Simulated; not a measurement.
# What BaCeO3 (Pm-3m) distorts into

Which phase does BaCeO3 (Pm-3m) fall into along its unstable mode, and how much energy does it gain?

Method: DFT PBEsol+U, scalar-relativistic, plane waves, PAW.

The database entry behind the starting cell is an old determination (1934), so it need not match the best structure at ambient conditions.

**1. The starting structure**

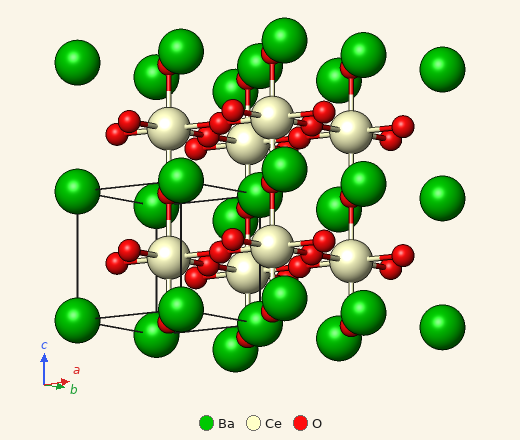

The starting structure, seen from a free direction (barium green, cerium light yellow, oxygen red). 2×2×2 cells are drawn. Some periodic images of atoms are drawn too.

**2. Response at finite wavevector**

The cell comes from relaxations at this level that are not shown. Stability and thermal properties need the whole zone. Linear response on a 4×4×4 q mesh gives force constants as far as a supercell of that size would, and the tensors from the zone-centre run are typed in so that the long-range dipole term is interpolated apart.

input.yaml

```yaml
crystal:
  lattice:
    - [4.4276656135, 0.0, 0.0]
    - [0.0, 4.4276656135, 0.0]
    - [0.0, 0.0, 4.4276656135]
  atoms:
    - { symbol: Ba, position: [0.0, 0.0, 0.0] }
    - { symbol: Ce, position: [0.5, 0.5, 0.5] }
    - { symbol: O, position: [0.5, 0.5, 0.0] }
    - { symbol: O, position: [0.0, 0.5, 0.5] }
    - { symbol: O, position: [0.5, 0.0, 0.5] }
kpoints:
  mp_grid: { grid: [4, 4, 4] }
hamiltonian:
  xc: pbesol
  hubbard: { sites: [{ species: Ce, l: f, u_eff: 5.0 }] }
scf:
  occupations: { method: fixed }
  convergence: { dr2_threshold: 1.0e-10 }
output:
  eigenvalues: true
phonons:
  method: dfpt
  qmesh: [4, 4, 4]
  temperatures: { t_max: 1000, t_step: 50 }
  qpath:
    path:
      - [[0.0, 0.0, 0.0], [0.0, 0.5, 0.0], [0.5, 0.5, 0.0], [0.0, 0.0, 0.0], [0.5, 0.5, 0.5], [0.0, 0.5, 0.0]]
      - [[0.5, 0.5, 0.5], [0.5, 0.5, 0.0]]
    npoints: 10
  non_analytic_term:
    high_frequency_dielectric_tensor: [[5.0217, 0.0, 0.0], [0.0, 5.0217, 0.0], [0.0, 0.0, 5.0217]]
    born_effective_charges:
      - { species: Ba, tensor: [[2.7389, 0.0, 0.0], [0.0, 2.7389, 0.0], [0.0, 0.0, 2.7389]] }
      - { species: Ce, tensor: [[5.6118, 0.0, 0.0], [0.0, 5.6118, 0.0], [0.0, 0.0, 5.6118]] }
      - { species: O, tensor: [[-1.6895, 0.0, 0.0], [0.0, -1.6895, 0.0], [0.0, 0.0, -4.9716]] }
      - { species: O, tensor: [[-4.9716, 0.0, 0.0], [0.0, -1.6895, 0.0], [0.0, 0.0, -1.6895]] }
      - { species: O, tensor: [[-1.6895, 0.0, 0.0], [0.0, -4.9716, 0.0], [0.0, 0.0, -1.6895]] }
    source: "zone-centre run at this cell"
```

On the command line:

```console
$ dft run input.yaml --threads 8 --pin off --max-ram 14336MiB --backend cpu --events-out ev --progress --plain --runs-dir out
```

Numbers of over 12 decimals in the logs are rounded to 6 here.

The log of the run:

```text
Ba: projections on atomic orbitals take those of the free atom [Kr 4d10] 5s2 5p6 6s2, of charge +0.00 (hamiltonian.pseudopotentials.projection_atoms); the dataset's partial waves leave at most 9.7e-6 of an orbital's norm unspanned inside its sphere
Ce: projections on atomic orbitals take those of the free atom [Kr 4d10] 4f1 5s2 5p6 5d1 6s2, of charge +0.00 (hamiltonian.pseudopotentials.projection_atoms); the dataset's partial waves leave at most 1.4e-5 of an orbital's norm unspanned inside its sphere
O: projections on atomic orbitals take those of the free atom [He] 2s2 2p4, of charge +0.00 (hamiltonian.pseudopotentials.projection_atoms); the dataset's partial waves leave at most 1.9e-8 of an orbital's norm unspanned inside its sphere
Engine: dft, x86_64-unknown-linux-gnu
Pseudopotentials: kind: paw
Pseudopotential: Ba, paw, valence charge 10, recommended cutoff 420 eV (normal), Ba.paw
Pseudopotential: Ce, paw, valence charge 12, recommended cutoff 420 eV (normal), Ce.paw
Pseudopotential: O, paw, valence charge 6, recommended cutoff 420 eV (normal), O.paw
Functional definition: PBEsol
  exchange = pbesol_x
  correlation = pbesol_c
Crystal: 5 atoms, lattice volume = 86.801 Å³
Basis set: ecut = 420 eV, 1743 PW (Γ), exchange–correlation on 60×60×60 points (8 copies of the dense FFT grid, shifted against one another)
Bands: 25, of which v1, the nominal top of the filled ones, is band 20 counted from 1 (19 counted from 0)
Symmetry: 48 space group operations
k-points: 10 of 64
Non-local potential: Ba, projectors of the file, l = 0: 3, l = 1: 2, l = 2: 2, l = 3: 2
Non-local potential: Ce, projectors of the file, l = 0: 3, l = 1: 2, l = 2: 2, l = 3: 3
Non-local potential: O, projectors of the file, l = 0: 2, l = 1: 2, l = 2: 1
PAW form: soft (Blöchl's): semilocal exchange-correlation on the pseudo side does not see the compensation charge
PAW frozen core: Ba, regenerated for the run's functional, and the local potential with it (the file was generated under x = pbe(κ = 0.804, μ = 0.219515), c = pbe(β = 0.066725))
PAW frozen core: Ce, regenerated for the run's functional, and the local potential with it (the file was generated under x = pbe(κ = 0.804, μ = 0.219515), c = pbe(β = 0.066725))
PAW frozen core: O, regenerated for the run's functional, and the local potential with it (the file was generated under x = pbe(κ = 0.804, μ = 0.219515), c = pbe(β = 0.066725))
PAW one-centre angular grid: Ba, 194 points (default); XC on 64 Gauss nodes
PAW one-centre angular grid: Ce, 590 points (default); XC on 64 Gauss nodes
PAW one-centre angular grid: O, 110 points (default); XC on 64 Gauss nodes
Initial density: superposition of atomic densities (chi_scale 0.1, normalization cell, long waves of neutral atoms under a Hubbard term (reshape's long-wave potential 0.00 eV rms, cloud 2.81 Å wide))
Initial wavefunctions: pseudopotential atomic-orbital guess
Functional: x = pbesol(κ = 0.804, μ = 0.123457), c = pbesol(β = 0.046)
SCF iter   1: F=—  HF=-14039.726533 eV  |F-HF|=—  |Δ(HF+E_count)|=         —  Δρ=1.43e-1  dr2=8.71e0  ethr=3.10e-3  ⟨swp⟩=5.4  Hψ=1205  notcnv=0  defer=22
preconditioner: auto → Resta (q_TF=auto, 2.398 Å⁻¹)  ε∞=4.3  [insulator: Δε(μ)=2.940 eV  Ē_g=13.250 eV  n_scr=18 (ndim 8)  ℏωp=23.9 eV  f_vac=0.001  ε∞_Penn≈4.3]
SCF iter   2: F=—  HF=-14036.355463 eV  |F-HF|=—  |Δ(HF+E_count)|=    3.37e0  Δρ=6.28e-2  dr2=1.16e0  ethr=3.10e-3  ⟨swp⟩=7.0  Hψ=863  notcnv=0  defer=21
SCF iter   3: F=—  HF=-14036.055088 eV  |F-HF|=—  |Δ(HF+E_count)|=   3.00e-1  Δρ=1.80e-2  dr2=2.30e-1  ethr=2.90e-3  ⟨swp⟩=5.2  Hψ=739  notcnv=0  defer=23
SCF iter   4: F=—  HF=-14036.047172 eV  |F-HF|=—  |Δ(HF+E_count)|=   7.92e-3  Δρ=9.43e-3  dr2=4.83e-2  ethr=5.76e-4  ⟨swp⟩=6.1  Hψ=654  notcnv=0  defer=31
SCF iter   5: F=—  HF=-14036.053018 eV  |F-HF|=—  |Δ(HF+E_count)|=   5.85e-3  Δρ=6.86e-3  dr2=4.21e-2  ethr=1.21e-4  ⟨swp⟩=6.3  Hψ=652  notcnv=0  defer=30
SCF iter   6: F=—  HF=-14036.047081 eV  |F-HF|=—  |Δ(HF+E_count)|=   5.94e-3  Δρ=3.10e-3  dr2=1.02e-2  ethr=1.05e-4  ⟨swp⟩=5.9  Hψ=630  notcnv=0  defer=26
SCF iter   7: F=—  HF=-14036.046717 eV  |F-HF|=—  |Δ(HF+E_count)|=   3.63e-4  Δρ=2.73e-3  dr2=7.48e-3  ethr=2.54e-5  ⟨swp⟩=2.6  Hψ=280  notcnv=0  defer=26
SCF iter   8: F=—  HF=-14036.046036 eV  |F-HF|=—  |Δ(HF+E_count)|=   6.82e-4  Δρ=1.68e-3  dr2=2.71e-3  ethr=1.87e-5  ⟨swp⟩=3.7  Hψ=306  notcnv=0  defer=28
SCF iter   9: F=—  HF=-14036.045551 eV  |F-HF|=—  |Δ(HF+E_count)|=   4.85e-4  Δρ=1.49e-4  dr2=2.41e-5  ethr=6.76e-6  ⟨swp⟩=4.9  Hψ=501  notcnv=0  defer=27
SCF iter  10: F=—  HF=-14036.045552 eV  |F-HF|=—  |Δ(HF+E_count)|=   6.90e-7  Δρ=2.34e-5  dr2=6.73e-7  ethr=6.02e-8  ⟨swp⟩=2.4  Hψ=397  notcnv=0  defer=26
SCF iter  11: F=—  HF=-14036.045550 eV  |F-HF|=—  |Δ(HF+E_count)|=   1.50e-6  Δρ=5.08e-6  dr2=1.02e-8  ethr=1.68e-9  ⟨swp⟩=2.4  Hψ=424  notcnv=0  defer=17
SCF iter  12: F=—  HF=-14036.045550 eV  |F-HF|=—  |Δ(HF+E_count)|=   3.86e-9  Δρ=1.18e-6  dr2=4.01e-10  ethr=2.55e-11  ⟨swp⟩=2.3  Hψ=423  notcnv=0  defer=17
SCF iter  13: F=—  HF=-14036.045550 eV  |F-HF|=—  |Δ(HF+E_count)|=  1.35e-10  Δρ=4.27e-7  dr2=1.59e-10  ethr=1.00e-12  ⟨swp⟩=16.0  Hψ=2220  notcnv=0
SCF iter  14: F=-14036.045550 eV  HF=-14036.045550 eV  |F-HF|=3.64e-12  |Δ(HF+E_count)|=  2.91e-11  Δρ=5.82e-8  dr2=2.42e-12  ethr=1.00e-12  ⟨swp⟩=6.0  Hψ=1173  notcnv=0
SCF 1 converged in 14 iterations: F = -14036.045550 eV  dr2 = 2.42e-12
  greatest PAW one-centre occupation: 0.993 electrons in one spin orbital (limit 2), on the Ce atom at site 1 (counted from 0), in its partial waves of l = 0
NSCF: frozen V_eff on 10 k-points
NSCF: frozen V_eff on 10 k-points
DFPT response loops at q = (0, 0, 0) (fractional): preconditioner auto → none (the input reference at scf.mixing.eps_inf says where Resta's filter doesn't serve); β = 0.50; Anderson in place of MSR1; while a model of the screening serves, it and β = 1 on shorter waves in the place of filter and β
NSCF: frozen V_eff on 48 k-points
DFPT response loops at q = (0, 0, 0.25) (fractional): preconditioner auto → Resta (q_TF=auto, 2.398 Å⁻¹)  ε∞=4.6 (no band partly filled); β = 1.00, the filter's whole step (`scf.mixing.beta` (0.50) is not read by the response loops at its default; to damp them type it under 1.00, their step now; it binds the ground state too); Anderson in place of MSR1; while a model of the screening serves, it and β = 1 on shorter waves in the place of filter and β
NSCF: frozen V_eff on 36 k-points
DFPT response loops at q = (0, 0, -0.5) (fractional): mixed as the last ones told, above
NSCF: frozen V_eff on 60 k-points
DFPT response loops at q = (0, 0.25, 0.25) (fractional): mixed as the last ones told, above
NSCF: frozen V_eff on 72 k-points
DFPT response loops at q = (0, 0.25, -0.5) (fractional): mixed as the last ones told, above
NSCF: frozen V_eff on 36 k-points
DFPT response loops at q = (0, -0.5, -0.5) (fractional): mixed as the last ones told, above
NSCF: frozen V_eff on 40 k-points
DFPT response loops at q = (0.25, 0.25, 0.25) (fractional): mixed as the last ones told, above
NSCF: frozen V_eff on 60 k-points
DFPT response loops at q = (0.25, 0.25, -0.5) (fractional): mixed as the last ones told, above
NSCF: frozen V_eff on 48 k-points
DFPT response loops at q = (0.25, -0.5, -0.5) (fractional): mixed as the last ones told, above
NSCF: frozen V_eff on 20 k-points
DFPT response loops at q = (-0.5, -0.5, -0.5) (fractional): mixed as the last ones told, above
SCF converged after 14 iterations
Free energy (F): -14036.045550 eV
Harris-Foulkes:  -14036.045550 eV  (|F-HF|=3.64e-12)
Internal energy: -14036.045550 eV  (E = F + TS)
E sigma→0 (E₀):  -14036.045550 eV
Fermi energy:    9.150916 eV
--- Per-component energies (eV) ---
  E_band       = -38.022876
  E_kinetic    = 1088.247771
  E_local      = -1745.708561  (includes V_loc(G=0)·N_el)
  E_nonlocal   = 128.598581
  E_hartree    = 633.582087
  E_xc         = -620.145642
  E_vxc        = -679.637451  (∫ρ·V_xc dr)
  E_hubbard    = 1.778013  (on-site DFT+U / exact-exchange correction)
  E_vhub       = 1.609671  (the Hubbard potential's part of the band-sum identity)
  E_paw        = -10972.891353  (= ΣΔE_a)
  E_vpaw       = -98.304321  (= ΣTr[D̂ρ^β])
  E_aug_tail   = 0.007236  (compensation charges beyond the density's cutoff)
  E_ewald      = -2549.997275
  E_core_change = 0.483592  (= ΣΔE_core)
  E_smearing   = -0.000000  (= −TS)
  E_closure    = -0.000000  (closes the sum)
  Σ components = -14036.045550   (vs F -14036.045550, Δ=0.00e0)
--- Band table (eV; the first three rows and the last of 10) ---
  k-point 0: bands = [... 16 lower, 7.9391, 9.1509, 9.1509, 9.1509, 12.4743, 12.6913, 12.6913, 12.6913, ... 1 higher]
  k-point 1: bands = [... 16 lower, 7.7415, 7.8888, 9.1007, 9.1007, 12.4415, 12.5158, 12.5158, 12.5674, ... 1 higher]
  k-point 2: bands = [... 16 lower, 7.5316, 7.5316, 9.0668, 9.0668, 12.3682, 12.4235, 12.4761, 12.4761, ... 1 higher]
  k-point 9: bands = [... 16 lower, 7.1296, 8.7916, 8.7916, 8.7916, 12.0321, 12.0321, 12.0321, 12.3858, ... 1 higher]
Occupation matrices written to <dir>
--- Phonons (Γ-DFPT): 4 representative perturbations + reference (Σ response iterations 33) ---
  ASR residual: 6.925e-5 → 0.000e0 eV/Å²; symmetrization residual: 7.265e-8 eV/Å²
  ASR residual per site (eV/Å²): 1.69e-5 5.93e-5 6.92e-5 6.92e-5 6.92e-5
  Γ frequencies (cm⁻¹): -90.85 -90.85 -90.85 0.00 0.00 0.00 34.33 34.33 34.33 161.13 161.13 161.13 459.01 459.01 459.01
--- Phonons (arbitrary-q DFPT): 10 irreducible q on the 4×4×4 mesh ---
  q = [0.0000, 0.0000, 0.0000] (star 1, of the zone-centre solve; hermiticity 1.27e-8, symmetrization 1.42e-12): -90.85 -90.85 -90.85 -0.00 0.00 0.00 34.33 34.33 34.33 161.13 161.13 161.13 459.01 459.01 459.01
  q = [0.0000, 0.0000, 0.2500] (star 6, 9 solved perturbations in 168 linear systems a pass and spin channel, the states on 24 of 64 k-point pairs; hermiticity 4.53e-9, symmetrization 4.38e-13): -71.72 -71.72 25.23 25.23 78.04 79.57 91.24 91.24 123.25 156.82 156.82 270.30 458.15 458.15 653.27
  q = [0.0000, 0.0000, -0.5000] (star 3, 9 solved perturbations in 126 linear systems a pass and spin channel, the states on 18 of 64 k-point pairs; hermiticity 1.87e-9, symmetrization 5.55e-13): -44.14 -44.14 24.64 24.64 94.42 105.62 134.44 134.44 143.88 143.88 153.61 307.33 457.12 457.12 664.41
  q = [0.0000, 0.2500, 0.2500] (star 12, 9 solved perturbations in 216 linear systems a pass and spin channel, the states on 30 of 64 k-point pairs; hermiticity 9.45e-9, symmetrization 1.52e-13): -110.59 -67.07 -49.33 43.88 70.60 89.63 107.17 116.03 154.04 176.68 209.94 282.25 442.85 457.19 679.90
  q = [0.0000, 0.2500, -0.5000] (star 12, 15 solved perturbations in 288 linear systems a pass and spin channel, the states on 36 of 64 k-point pairs; hermiticity 1.15e-8, symmetrization 6.76e-14): -123.12 -52.36 -49.40 -10.36 82.65 102.13 130.40 138.35 144.15 208.82 227.31 303.31 437.50 456.08 695.96
  q = [0.0000, -0.5000, -0.5000] (star 3, 9 solved perturbations in 126 linear systems a pass and spin channel, the states on 18 of 64 k-point pairs; hermiticity 2.94e-9, symmetrization 2.44e-13): -160.17 -80.03 -80.03 40.84 109.17 124.86 124.86 144.58 144.58 255.12 255.12 299.26 426.88 454.89 718.20
  q = [0.2500, 0.2500, 0.2500] (star 8, 4 solved perturbations in 116 linear systems a pass and spin channel, the states on 20 of 64 k-point pairs; hermiticity 1.01e-8, symmetrization 4.24e-13): -114.52 -103.95 -103.95 -17.65 -17.65 53.63 163.93 171.46 171.46 217.43 217.43 282.49 440.58 440.58 701.86
  q = [0.2500, 0.2500, -0.5000] (star 12, 9 solved perturbations in 216 linear systems a pass and spin channel, the states on 30 of 64 k-point pairs; hermiticity 1.03e-8, symmetrization 6.64e-14): -133.57 -118.46 -101.73 -32.12 -27.42 46.49 164.31 182.74 214.90 228.94 231.70 293.46 432.99 438.24 717.66
  q = [0.2500, -0.5000, -0.5000] (star 6, 9 solved perturbations in 168 linear systems a pass and spin channel, the states on 24 of 64 k-point pairs; hermiticity 5.01e-9, symmetrization 2.02e-13): -166.66 -130.78 -130.78 -27.37 -27.37 26.41 179.57 213.09 213.09 257.51 257.51 282.56 423.32 433.60 734.74
  q = [-0.5000, -0.5000, -0.5000] (star 1, 4 solved perturbations in 53 linear systems a pass and spin channel, the states on 10 of 64 k-point pairs; hermiticity 1.83e-9, symmetrization 4.08e-13): -173.09 -173.09 -173.09 -31.95 -31.95 -31.95 229.75 229.75 229.75 264.86 264.86 264.86 419.67 419.67 748.79
  sum rule: each row above includes the acoustic sum rule's correction from the zone centre's row sums; it moved no ω² by more than (1.08 cm⁻¹)²
  mesh force constants: q→R imaginary residual 1.40e-18; ASR residual 6.925e-5 → 0.000e0 eV/Å²; symmetrization residual 2.487e-14 eV/Å²
  interpolated dispersion: 63 rows × 15 modes
  density of states and harmonic sums: on the 16×16×16 q-mesh, interpolated from the force constants of a 4×4×4 supercell (with the dipole–dipole term of supplied tensors)
  largest difference from the sums on the solved wave vectors: F 1.10e-1 eV, S 1.39e-4 and C_V 3.26e-5 eV/K
  zero-point energy: 0.178826 eV/cell   skipped modes (ω ≤ 0): 593, of them read as no rigid motion or as one in doubt: 590 (3.618e0 modes/cell left out, lowest -173.09 cm⁻¹)   left out of the sums: 2.41e-1 of the cell's modes: C_V's classical limit lies that fraction below 3 k_B per atom; for a crystal, a wire or a layer, F and S can be off by more, and a phonons.interpolated_qmesh denser along its periods is the remedy for the sampling
```

It took 2.4 min on 8 threads of AMD EPYC 7R43, shared host; peak memory 2 GiB.

In the SCF lines HF is the Harris–Foulkes energy and dr2 the Hartree energy of the density residual, in eV; the loop may stop once dr2 is under the threshold and the program's other checks hold. Hψ counts applications of the Hamiltonian.

A gap read on the k-mesh alone can miss the band edges.

Numbers from this step:

| Quantity | Value |
| --- | --- |
| gap on the k-mesh | 2.881 eV |
| volume per atom | 17.36 Å³ |
| sum-rule residual before enforcement | 6.92e-5 eV/Å² |
| lowest frequency on the path | -173.1 cm⁻¹ |
| point group | m-3m |
| highest frequency on the path or at a solved wavevector | 748.8 cm⁻¹ |
| highest optical mode at the zone centre (no LO-TO term) | 459.0 cm⁻¹ |
| lowest optical zone-centre mode | -90.85 cm⁻¹ |
| lowest mode on the q mesh (acoustic modes at Γ apart) | -173.1 cm⁻¹ |

Frequencies (cm⁻¹) solved at each irreducible wavevector; negative means imaginary. Frequencies by wavevector, by row:

```csv
q in reciprocal lattice units,star,mode 1,mode 2,mode 3,mode 4,mode 13,mode 14,mode 15
0 0 0,1,-90.8,-90.8,-90.8,0,459,459,459
0 0 0.25,6,-71.7,-71.7,25.2,25.2,458.1,458.1,653.3
0 0 -0.5,3,-44.1,-44.1,24.6,24.6,457.1,457.1,664.4
0 0.25 0.25,12,-110.6,-67.1,-49.3,43.9,442.9,457.2,679.9
0 0.25 -0.5,12,-123.1,-52.4,-49.4,-10.4,437.5,456.1,696
0 -0.5 -0.5,3,-160.2,-80,-80,40.8,426.9,454.9,718.2
0.25 0.25 0.25,8,-114.5,-104,-104,-17.6,440.6,440.6,701.9
0.25 0.25 -0.5,12,-133.6,-118.5,-101.7,-32.1,433,438.2,717.7
0.25 -0.5 -0.5,6,-166.7,-130.8,-130.8,-27.4,423.3,433.6,734.7
-0.5 -0.5 -0.5,1,-173.1,-173.1,-173.1,-31.9,419.7,419.7,748.8
```

Interpolated from a 4×4×4 q mesh, with the LO-TO term (at Γ the limit along the path; where Γ stands inside the path, tables give the limit on arrival). Phonon branches along the path, in cm⁻¹:

```csv
point,branch 1,branch 2,branch 3,branch 4,branch 12,branch 13,branch 14,branch 15
Γ,-91,-91,0,0,229,459,459,644
X,-44,-44,25,25,307,457,457,664
M,-160,-80,-80,41,299,427,455,718
Γ,-91,-91,0,0,229,459,459,644
R,-173,-173,-173,-32,265,420,420,749
X,-44,-44,25,25,307,457,457,664
jump to R,-173,-173,-173,-32,265,420,420,749
M,-160,-80,-80,41,299,427,455,718
```

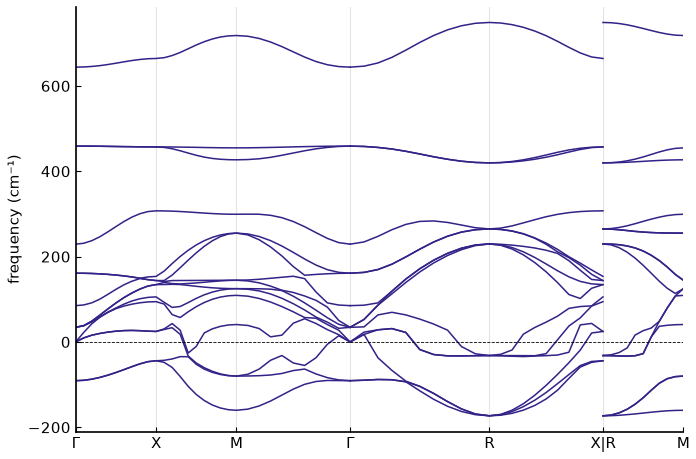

Phonon branches along the path.

Symmetry leaves 10 wavevectors to solve. The lowest mode among them, the acoustic zeros apart, lies at q = (-0.5, -0.5, -0.5) and is imaginary, 173.1i cm⁻¹, so the energy falls along it.

**3. The mode frozen in, largest atomic shift 0 Å**

The mode followed lies at q = (-0.5, -0.5, -0.5) with frequency 173.1i cm⁻¹ and is 3-fold degenerate, the softest among the wavevectors solved. At small amplitude the distorted cell has space group no. 167 by a symmetry search on the positions. The undistorted cell that holds it gives the zero of energy on the same k mesh.

System of this step: BaCeO3. Symmetry: Pm-3m, No. 221, cubic system. Conventional cell: a = 4.428 Å, b = 4.428 Å, c = 4.428 Å, α = 90.00°, β = 90.00°, γ = 90.00°. Nearest to Ba lie 12 O at 3.13 Å. Ce has 6 O at 2.21 Å nearest. Nearest to O lie 2 Ce at 2.21 Å and 4 Ba at 3.13 Å. Farther neighbours and most contacts between anions are not listed.

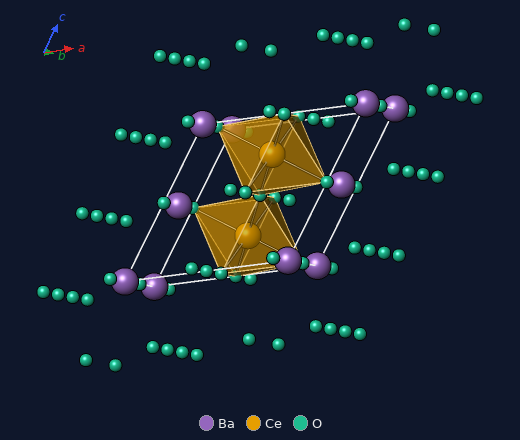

The cell of this step (barium purple, cerium orange, oxygen teal). Some periodic images of atoms are drawn too.

input.yaml

```yaml
crystal:
  lattice:
    - [4.4276656135, 4.4276656135, 0.0]
    - [4.4276656135, 0.0, 4.4276656135]
    - [4.4276656135, 0.0, -4.4276656135]
  atoms:
    - { symbol: Ba, position: [0.0, 0.0, 0.0] }
    - { symbol: Ba, position: [0.0, 0.5, 0.5] }
    - { symbol: Ce, position: [0.5, 0.25, 0.75] }
    - { symbol: Ce, position: [0.5, 0.75, 0.25] }
    - { symbol: O, position: [0.5, 0.0, 0.0] }
    - { symbol: O, position: [0.5, 0.5, 0.5] }
    - { symbol: O, position: [0.5, 0.0, 0.5] }
    - { symbol: O, position: [0.5, 0.5, 0.0] }
    - { symbol: O, position: [0.0, 0.5, 0.0] }
    - { symbol: O, position: [0.0, 0.0, 0.5] }
kpoints:
  mp_grid: { grid: [4, 4, 4] }
hamiltonian:
  xc: pbesol
  hubbard: { sites: [{ species: Ce, l: f, u_eff: 5.0 }] }
scf:
  occupations: { method: gaussian, width: 0.02 }
output:
  forces: true
  stress: true
  eigenvalues: true
```

The log of the run:

```text
[...]
band count auto-derived: 59, from the close of a first SCF at 50 (N_el = 80.0; filled up to band 40; 50 by the electrons, moments and atoms)
[...]
Crystal: 10 atoms, lattice volume = 173.602 Å³
Basis set: ecut = 420 eV, 3383 PW (Γ), exchange–correlation on 90×90×90 points (8 copies of the dense FFT grid, shifted against one another)
[...]
k-point 0: bands = [... 36 lower, 8.7921, 9.1499, 9.1499, 9.1499, 12.0240, 12.0240, 12.0240, 12.3757, ... 15 higher]
  k-point 1: bands = [... 36 lower, 8.6329, 8.6717, 8.6717, 8.8486, 12.1506, 12.1506, 12.1613, 12.4008, ... 15 higher]
  k-point 2: bands = [... 36 lower, 8.2011, 8.2011, 8.2828, 8.2828, 12.3700, 12.3700, 12.3700, 12.3700, ... 15 higher]
  k-point 7: bands = [... 36 lower, 8.4185, 8.4185, 9.0543, 9.0543, 12.2781, 12.2781, 12.3402, 12.3402, ... 15 higher]
Occupation matrices written to <dir>
[key lines of the parts left out:]
SCF converged after 14 iterations (11 of them on 50 bands)
Free energy (F): -28072.083978 eV
Fermi energy:    10.586981 eV
P = ⅓ Tr σ = 0.0169 GPa (0.169 kbar)
```

It took 3 s on 8 threads; peak memory 0.79 GiB; 17 s of CPU time.

This step gave:

| Property | Result |
| --- | --- |
| pressure | 0.01686 GPa |
| gap on the k-mesh | 2.874 eV |
| energy from the undistorted cell | 0 meV/atom |

At this level the gap is 2.87 eV on the k-mesh of the self-consistent run, which can miss the band edges.

[end of part 1 of 3]

[Logs are printed without paths, hosts, clocks, repeated set-up lines and the standing remarks that a program may print on its own settings, such as how far it seeks lower states.]

[Hosts, paths, dates, database ids (printed as entryN), source tags and the programs' standing remarks are cut or masked in the printed files.]
